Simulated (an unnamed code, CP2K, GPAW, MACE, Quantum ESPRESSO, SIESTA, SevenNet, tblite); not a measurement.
# GPAW runs on Σ3 (111)[1-10] symmetric tilt boundary in YRh (48 atoms)

How near does GPAW come to plane waves for Σ3 (111)[1-10] symmetric tilt boundary in YRh (48 atoms)?

Method: the method is named at each step, in GPAW 26.7.0.

**1. Set-up**

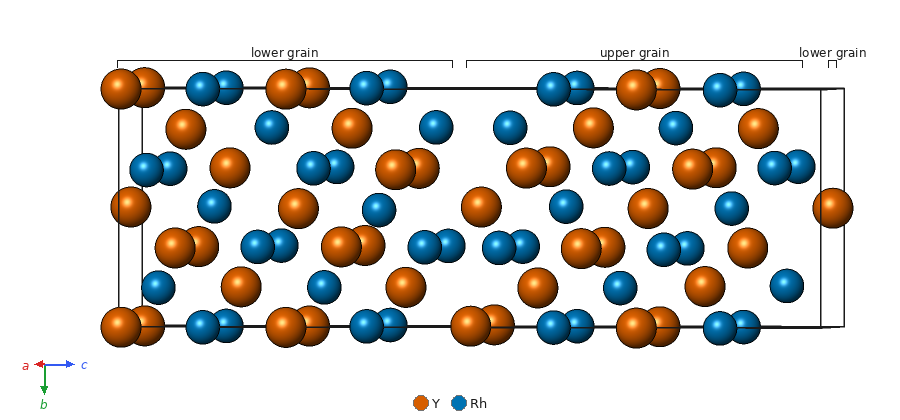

The cell as given, from the side, with the c axis across the page (yttrium orange, rhodium blue). Some periodic images of atoms are drawn too.

The cell holds 48 atoms: 24 Y and 24 Rh. Its edges and angles: a = 4.818 Å, b = 8.345 Å, c = 24.964 Å, α = 90.0°, β = 90.0°, γ = 90.0°. It derives from YRh (CsCl-type). CsCl-type YRh (a = 3.407 Å); two grains mirrored in (111), tilt axis [1-10], misorientation 109.47 deg; 1 x 1 boundary periods, 2 lattice periods a grain, two boundaries a cell, upper grain shifted by [0, 0] of the boundary cell and opened by 0.68 Å, no atom removed; not relaxed, displaced by a Gaussian of 0.02 Å. Then every atom was moved at random, 0.02 Å r.m.s. a Cartesian component. Regions: lower grain, 24 atoms (12 Y and 12 Rh); upper grain, 24 atoms (12 Y and 12 Rh). The structure's axis is c.

The yardstick, on the same geometry:

```
method                 : Kohn-Sham DFT, PBE, SSSP efficiency 1.3.0 pseudopotentials, plane waves (Quantum ESPRESSO 7.5); sssp-pbe-1.3.0-efficiency, cutoffs 45/360 Ry, Γ point
r.m.s. force component : 0.4891 eV/Å
longest force          : 2.508 eV/Å
pressure               : -4.032 GPa
time                   : 3.1 min on 4 MPI ranks of Arm Neoverse N1, shared host
CPU time               : 12 min
```

**2. PBE, plane waves 550 eV**

Method: Kohn-Sham DFT, PBE, PAW, plane waves.

run.py

```python
import numpy as np
from ase.io import read
from gpaw import GPAW, FermiDirac, PW
from ase.parallel import parprint as print

atoms = read("structure.xyz")
atoms.calc = GPAW(
    mode=PW(550),
    xc="PBE",
    kpts={"size": (1, 1, 1), "gamma": True},
    occupations=FermiDirac(0.05),
    maxiter=200,
    symmetry={"point_group": False},
    nbands=396,
    txt="gpaw.txt",
)
energy = atoms.get_potential_energy(force_consistent=True)
forces = atoms.get_forces()
print(f"energy {energy:.6f} eV")
print("forces (eV/A)")
for i, (a, f) in enumerate(zip(atoms, forces)):
    print(f"{i:4d} {a.symbol:2s} {f[0]:10.5f} {f[1]:10.5f} {f[2]:10.5f}")
stress = -atoms.get_stress(voigt=False) * 160.21766
print("stress (GPa, compression positive)")
for row in stress:
    print(" ".join(f"{x:10.4f}" for x in row))
print(f"Fermi level {atoms.calc.get_fermi_level():.4f} eV")
for k in range(len(atoms.calc.get_ibz_k_points())):
    for s in range(atoms.calc.get_number_of_spins()):
        e = atoms.calc.get_eigenvalues(kpt=k, spin=s)
        n = np.searchsorted(e, atoms.calc.get_fermi_level())
        print(f"k {k} spin {s} levels about the Fermi level:", np.round(e[max(n - 6, 0):n], 4).tolist(), "|", np.round(e[n:n + 6], 4).tolist())
```

structure.xyz

```xyz
48
Lattice="4.81823 0.00000 0.00000 0.00000 8.34541 0.00000 0.00000 0.00000 24.96439" Properties=species:S:1:pos:R:3 pbc="T T T"
Y 4.79751 0.01552 0.04618
Rh 0.00323 0.01160 2.95728
Y 2.40950 4.17137 24.94442
Rh 2.40131 4.14416 2.95029
Y 2.39307 1.44593 1.93224
Rh 2.40328 1.37683 4.99188
Y 0.02674 5.57999 1.97718
Rh 0.02510 5.53743 4.91324
Y 4.76494 2.76892 3.91492
Rh 4.81399 2.78002 6.89342
Y 4.79433 0.01068 5.90782
Rh 4.81756 8.31437 8.78397
Y 2.40714 6.96182 3.90243
Rh 2.46501 6.97559 6.86895
Y 2.40767 4.21860 5.93653
Rh 2.40569 4.26409 8.80419
Y 2.43398 1.39927 7.84980
Rh 2.43388 1.36406 10.84228
Y 4.79505 5.53159 7.88101
Rh 4.78547 5.54135 10.84378
Y 0.03956 2.82484 9.82174
Rh 0.03575 2.85096 0.96288
Y 2.40709 6.97109 9.76133
Rh 2.45383 6.99504 0.96437
Y 0.00949 8.30226 12.48594
Rh 0.00535 0.01936 21.35079
Y 2.43509 4.15218 12.44749
Rh 2.39760 4.18898 21.34355
Y 2.39558 1.38651 22.28946
Rh 2.36363 1.37441 19.35364
Y 4.75029 5.54811 22.32291
Rh 0.02650 5.61204 19.35414
Y 4.80652 2.78545 20.37294
Rh 0.01980 2.76867 17.41141
Y 0.02799 0.01319 18.37803
Rh 4.80686 8.34399 15.43074
Y 2.40290 6.92335 20.39516
Rh 2.44559 6.98052 17.38820
Y 2.42930 4.19240 18.37579
Rh 2.45754 4.13198 15.46844
Y 2.42116 1.37040 16.42757
Rh 2.37958 1.37390 13.46330
Y 4.80382 5.57882 16.41234
Rh 4.80276 5.55938 13.49101
Y 4.80421 2.75991 14.46262
Rh 0.01450 2.74314 23.29452
Y 2.40690 6.98194 14.45114
Rh 2.41745 6.89765 23.31125
```

Started as:

```console
OMP_NUM_THREADS=1 mpirun -np 2 gpaw python run.py > output.txt
```

The log of the run:

```text
energy -339.527330 eV
forces (eV/A)
   0 Y     0.14214    0.92424   -2.33890
   1 Rh   -0.02873    0.24293   -0.29644
   2 Y     0.08273    1.08568   -2.09029
   3 Rh    0.00160    0.35738   -0.21295
   4 Y     0.00397   -0.45168    0.42186
   5 Rh   -0.08665    0.34293   -0.74552
   6 Y    -0.12832   -0.19583   -0.05063
   7 Rh   -0.11204    0.28479   -0.23587
   8 Y     0.30791   -0.03631    0.45521
   9 Rh    0.05197    0.07349   -0.11884
  10 Y     0.31590   -0.29420    0.03914
  11 Rh    0.04924    0.29385    0.27032
  12 Y     0.07981   -0.08313    0.36637
  13 Rh   -0.30969   -0.23898    0.06974
  14 Y    -0.09275   -0.43791   -0.22715
  15 Rh    0.02922   -0.78289    0.61464
  16 Y    -0.14285    0.15718    0.37290
  17 Rh   -0.00608   -0.05445    0.41717
  18 Y     0.24045    0.83522   -0.49957
  19 Rh    0.09550   -0.05485    0.53399
  20 Y    -0.11914   -0.33372    0.92442
  21 Rh   -0.14629   -0.71126    0.38500
  22 Y    -0.05430   -0.19339    1.42637
  23 Rh   -0.13114   -0.66519    0.45399
[...]
40 Y    -0.04920    0.24128    0.05455
  41 Rh    0.10446    0.40629    0.24141
  42 Y     0.27439   -0.13418    0.03900
  43 Rh    0.07545    0.29257    0.07922
  44 Y     0.19115    0.17526   -0.01397
  45 Rh   -0.07483    0.38368    0.80599
  46 Y    -0.02641   -0.34290    0.02330
  47 Rh   -0.12662    0.49918    0.79520
stress (GPa, compression positive)
  -15.9274    -0.0756     0.0145
   -0.0756     2.9482     0.0542
    0.0145     0.0542     2.3653
Fermi level 8.5179 eV
k 0 spin 0 levels about the Fermi level: [8.1536, 8.1681, 8.2664, 8.2885, 8.365, 8.4623] | [8.558, 8.9115, 8.9496, 8.9543, 9.1821, 9.2124]
```

gpaw.txt:

```text
Input parameters:
  mode=PW(ecut=550.0),
  kpts=MonkhorstPack(size=(1, 1, 1), gamma=True),
  maxiter=200,
  nbands=396,
  occupations=Occupations(name='fermi-dirac', width=0.05, fixmagmom=False),
  symmetry=Symmetry(point_group=False),
  xc=XC(name='PBE')
Diagonalizing LCAO Hamiltonian
Converting LCAO to pw mode
      .-----------.
     /|           |
    / |           |
   /  |   YRh     |
  /   |           |
 * Rh |         Y |
 |    |           |
 |    | YRhY      |
 |    |           |
 Rh Rh|        Y  |
 |    |    Rh     |
 |    | RhY       |
 |    |         Y Rh
 Y Rh |           |
 |    |   Rh      |
 |    | Y         |
 |    Y        YRh|
 |    |           |
 |    | RhY       |
 |    |         Rh|
 |    |    Y      Rh
 |    |           |
 | Y  | Rh        |
 |    |   Rhh   Y |
 |    |           |
 |    | Y         |
 |    |   Y    Rh |
 |  Rh|    Y      |
 |    |           |
 |    | Rh   Y Y  |
 |  Y |  Rh       |
 |    .----Rh-----.
 Rh  /           /
[... lines left out ...]
  Converge bands: occupied
[... lines left out ...]
  Fermi-Dirac:
[... lines left out ...]
convergence criteria:
- Maximum [total energy] change in last 3 cyles: 0.0005 eV / valence electron
- Maximum integral of absolute [dens]ity change: 0.0001 electrons / valence electron
- Maximum integral of absolute [eigenst]ate change: 4e-08 eV^2 / valence electron
maximum number of iterations: 200
SCF iterations
|iter     |      energy | eigst |  dens |
|---------|-------------|-------|-------|
|iter:   1| -352.591522 | +0.17 |       |
|iter:   2| -347.560262 | -1.48 | -1.18 |
|iter:   3| -348.139677 | -1.14 | -1.26 |
|iter:   4| -351.366307 | -1.07 | -1.41 |
[...]
|iter:   6|-1025.600870 | +0.67 | -1.17 |
[...]
|iter:  13| -339.688810 | -2.37 | -1.95 |
|iter:  14| -339.555110 | -2.86 | -2.16 |
|iter:  15| -339.499027c| -2.93 | -2.31 |
|iter:  16| -339.479833c| -3.39 | -2.49 |
|iter:  17| -339.466956c| -3.73 | -2.67 |
[...]
|iter:  24| -339.453474c| -5.85 | -3.63 |
|iter:  25| -339.453419c| -6.16 | -3.90 |
|iter:  26| -339.453390c| -6.68 | -4.00c|
|iter:  27| -339.453403c| -6.95 | -4.37c|
|iter:  28| -339.453406c| -7.15 | -4.44c|
|iter:  29| -339.453403c| -7.48c| -4.53c|
Converged in 29 steps
Energy contributions relative to reference atoms: (reference = -5333424.742388)
Energy contributions:
  Kinetic:         -78.410415
  Coulomb:          32.829401
  Zero:             -7.112935
  External:          0.000000
  Xc:             -286.685528
  Entropy:          -0.147853
  Spinorbit:         0.000000
  ----------------------------
  Free energy:    -339.527330
  Extrapolated:   -339.453403
dipole moment: (41.577073, -62.273529, -22.957748)  # |e|*Ang
Fermi level: 8.518
Eigenvalues  # (at kpt = [0.000, 0.000, 0.000])
| band index |      eig [eV] | occ [0-2] |
|------------|---------------|-----------|
|          0 |       -37.273 |     2.000 |
|        ... |               |           |
|        304 |         7.996 |     2.000 |
|        305 |         8.081 |     2.000 |
[...]
|        ... |               |           |
[...]
Gap: 0.096 eV
Transition (v -> c):
  (s=0, k=0, n=311, [0.00, 0.00, 0.00]) -> (s=0, k=0, n=312, [0.00, 0.00, 0.00])
No difference between direct/indirect transitions
Stress tensor  # eV/Ang^3
|         x |         y |         z |
|-----------|-----------|-----------|
[...]
|  0.000472 | -0.018401 | -0.000338 |
| -0.000091 | -0.000338 | -0.014763 |
```

Banners, paths, timers and routine set-up lines are dropped from the logs unmarked, and long logs keep their key lines alone; longer cuts are marked.

Against the reference:

```
r.m.s. force component                  : 0.4926 eV/Å
r.m.s. difference of force components   : 5.755 meV/Å
longest difference of force vectors     : 17.18 meV/Å
force difference over r.m.s. force      : 1.177 %
slope of forces against the reference's : 1.007
correlation of force components         : 1
pressure                                : -3.538 GPa
pressure difference                     : 0.494 GPa
```

Length of the force difference by element (eV/Å):

```tsv
element	atoms	mean	most
Rh	24	0.0082	0.017
Y	24	0.010	0.017
```

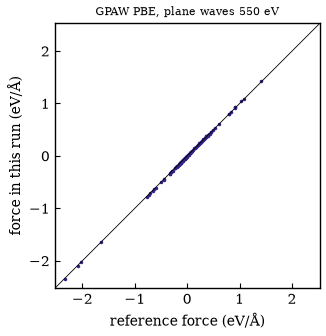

Force components against those of the reference; the line marks equality.

Local excerpt of 14 atoms (numbers count through the whole input) about Y45, which has 13 bonded neighbours where the commonest count for Y is 14; x, y, z are measured from there.

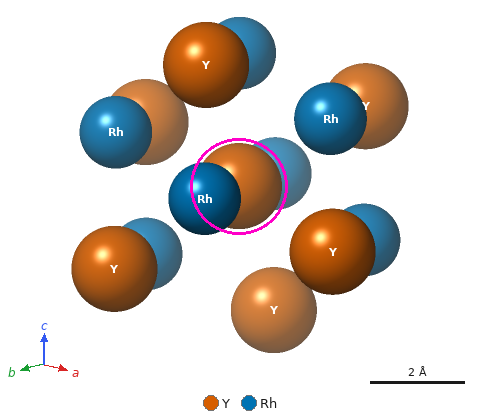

The atoms of the table, within 3.5 Å (arrows a, b, c point along x, y, z); some may hide others; the central atom is ringed.

```tsv
atom	x	y	z	distance (Å)	bonds	Fx	Fy	Fz (eV/Å)
Y45	0.00	0.00	0.00	0.00	13	0.19	0.18	-0.01
Rh40	-2.35	1.37	1.01	2.90	14	-0.22	0.18	-0.34
Rh36	0.00	-2.76	0.97	2.93	14	0.07	-0.02	-0.10
Rh42	2.39	-1.39	-1.00	2.94	11	0.10	0.41	0.24
Rh34	0.03	0.01	2.95	2.95	14	-0.03	0.15	-0.13
Rh44	0.00	2.80	-0.97	2.96	11	0.08	0.29	0.08
Rh42	-2.42	-1.39	-1.00	2.97	11	0.10	0.41	0.24
Rh40	2.47	1.37	1.01	3.00	14	-0.22	0.18	-0.34
Y41	-2.38	-1.39	1.96	3.39	14	-0.05	0.24	0.05
Y27	-2.37	1.39	-2.02	3.41	12	-0.16	-0.64	-1.65
Y41	2.44	-1.39	1.96	3.42	14	-0.05	0.24	0.05
Y43	0.00	2.82	1.95	3.43	14	0.27	-0.13	0.04
Y25	0.02	-2.80	-1.98	3.43	10	-0.10	-0.60	-2.03
Y27	2.45	1.39	-2.02	3.46	12	-0.16	-0.64	-1.65
```

Atoms are counted from 1 here, from 0 in the log.

Forces lie 1.2 % from the reference's.

Further runs of this program without a result: GPAW PBE, LCAO dzp, h 0.2 Å (cut off at its time limit); GPAW PBE, LCAO dzp, h 0.2 Å, other mixer settings (cut off at its time limit); GPAW PBE, LCAO szp(dzp), h 0.2 Å (cut off at its time limit); GPAW PBE, LCAO dzp, h 0.16 Å (cut off at its time limit).

**3. Outcome**

```
force difference from the reference : GPAW PBE, plane waves 550 eV, 1.2 %
```

**Reading.** PBE on plane waves or a grid with other potentials, cutoffs or grids differs from the reference by 1.2 % (GPAW PBE, plane waves 550 eV) of the r.m.s. force; this holds the reference's own error, so differences of a few per cent don't tell which side is nearer the exact PBE result. The potentials hold different valence shells: 672 electrons in the reference, 624 in GPAW; this bears on differences. The reference's pressure holds the uncorrected Pulay stress of its 45 Ry basis, so small pressure differences, and their order, may be the reference's own error. The cell is under 6 Å thick along one periodic direction, so every atom has periodic images of itself close by, which move with it and show among its neighbours and in g(r). The reference's stress is far from hydrostatic: its diagonal is -16.4, 2.5, 1.9 GPa, compression counted positive. The host structure and its lattice constant were typed by rule, without a check against the phase diagram. The reference's pressure of -4.0 GPa belongs to a cell and atoms that aren't relaxed at this level. The electronic-structure runs sample only Γ, in a cell whose shortest periodic width is 5 Å, which is coarse for a cell with partly filled levels.

[Also dropped from logs without a mark: logging warnings of Python, and SIESTA's first energy breakdown and zero terms.]

[Logs are printed without paths, hosts, clocks, repeated set-up lines and the standing remarks that a program may print on its own settings, such as how far it seeks lower states.]

[Hosts, paths, dates, database ids (printed as entryN), source tags and the programs' standing remarks are cut or masked in the printed files.]
